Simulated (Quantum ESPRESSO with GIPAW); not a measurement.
# BaSiO₃: ²⁹Si shift tensor and powder pattern

BaSiO₃, orthorhombic, space group P2₁2₁2₁ (No. 19). Shieldings were computed by the GIPAW method with PBEsol in Quantum ESPRESSO, after atoms and cell had been relaxed. A straight line, fitted to 5 measured shifts of other solids with a scatter of 0.8 ppm, turns shielding into shift; the zero is tetramethylsilane. The plot shows what the Si site would give in a powder that doesn't spin, from the shielding tensor alone; couplings to other nuclei are left out, and 1.8 ppm of broadening is added. The tensor is scaled by the slope of the line, as the shift is.

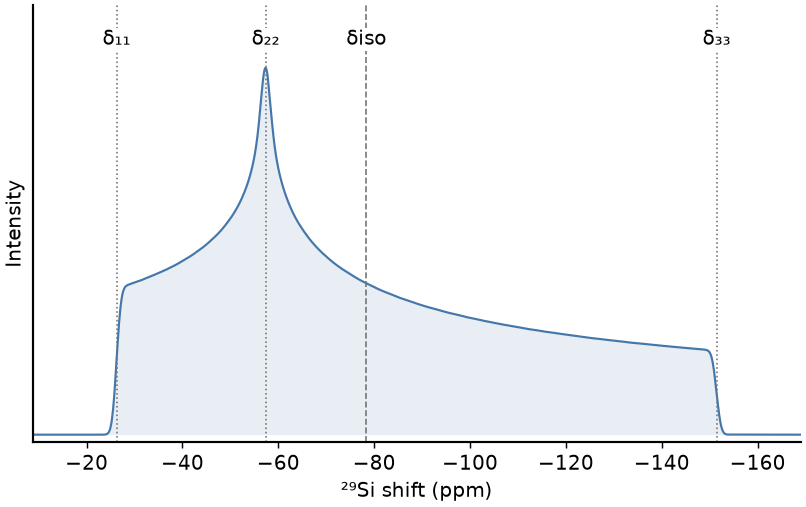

## Exercises

1. At which shifts do the tensor's principal values lie?
2. Where would the line stand under fast magic-angle spinning?
3. How large is the span?

## Answers

1. −26.2, −57.3 and −151.4 ppm: the two ends and the peak between them.
2. At their mean, −78.3 ppm.
3. 125.2 ppm.

Each Si atom has four O at 1.61 to 1.68 Å, two of them bridging.

Wall times in the study that this comes from, which may hold more runs than are used here (PBEsol, BaSiO3, 20 atoms, k-mesh 3×3×2, cutoff 55 Ry), all on 4 MPI ranks of Arm Neoverse V1, shared host:

| program | run | wall time |
| --- | --- | --- |
| Quantum ESPRESSO's pw.x | SCF | 3 min |
| Quantum ESPRESSO's gipaw.x | NMR shieldings | 23 min |

Each time is that of one step. Some steps read the files of earlier runs, which need not all be listed here.

[This study's Quantum ESPRESSO runs used a patched development version (8.0dev).]
